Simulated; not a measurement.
# Valence band of Al₂O₃ at several photon energies

Al₂O₃, hexagonal, space group P6̄m2 (No. 187), a = 2.884 Å and c = 9.337 Å. Calculated with the LDA functional (a plane-wave cutoff of 420 eV and 12 × 12 × 4 k-points); the density of states was taken on 18 × 18 × 4 k-points. Each shell's density of states is weighted with its atomic cross section and its angular factor (unpolarised light, analyser at 60°) and broadened (Gaussian of 0.35 eV, Lorentzian of 0.2 eV growing by 0.08 eV per eV of depth).

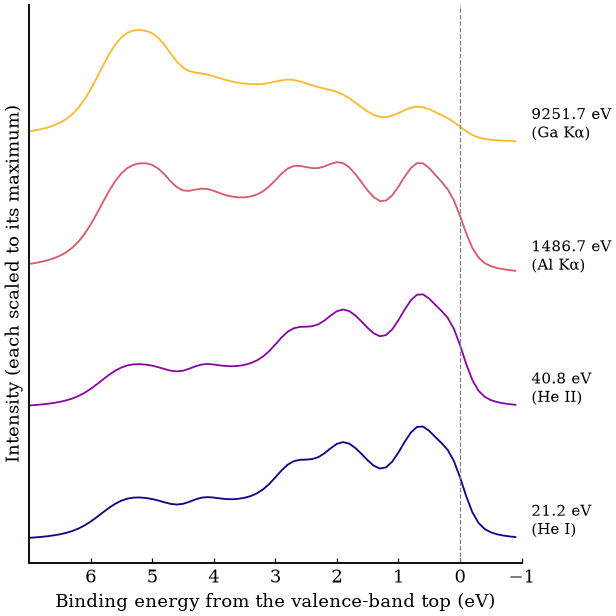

Shares of the plotted intensity:

| photon energy | O 2p (%) | O 2s (%) | Al 3s (%) |
| --- | --- | --- | --- |
| 21.2 eV (He I) | 100 | 0 | 0 |
| 40.8 eV (He II) | 98 | 1 | 0 |
| 1486.7 eV (Al Kα) | 57 | 25 | 15 |
| 9251.7 eV (Ga Kα) | 16 | 42 | 41 |

O 2s gives 0 % of the plotted intensity at 21.2 eV and 42 % at 9251.7 eV. Another strong line lies outside the plot: O 2s at 16.2 eV (with 1486.7 and 9251.7 eV photons).

The levels are Kohn–Sham ones, so measured peaks can lie elsewhere, and satellites and background are missing. This is not the usual form of Al₂O₃, which has the space group R3̄c.

Measured cost: 6.7 s on 4 threads of Arm Neoverse V1, shared host (SCF, fields at the nuclei and DOS, LDA, Al2O3, 5 atoms, k-mesh 12×12×4, cutoff 420 eV, dense mesh 18×18×4).
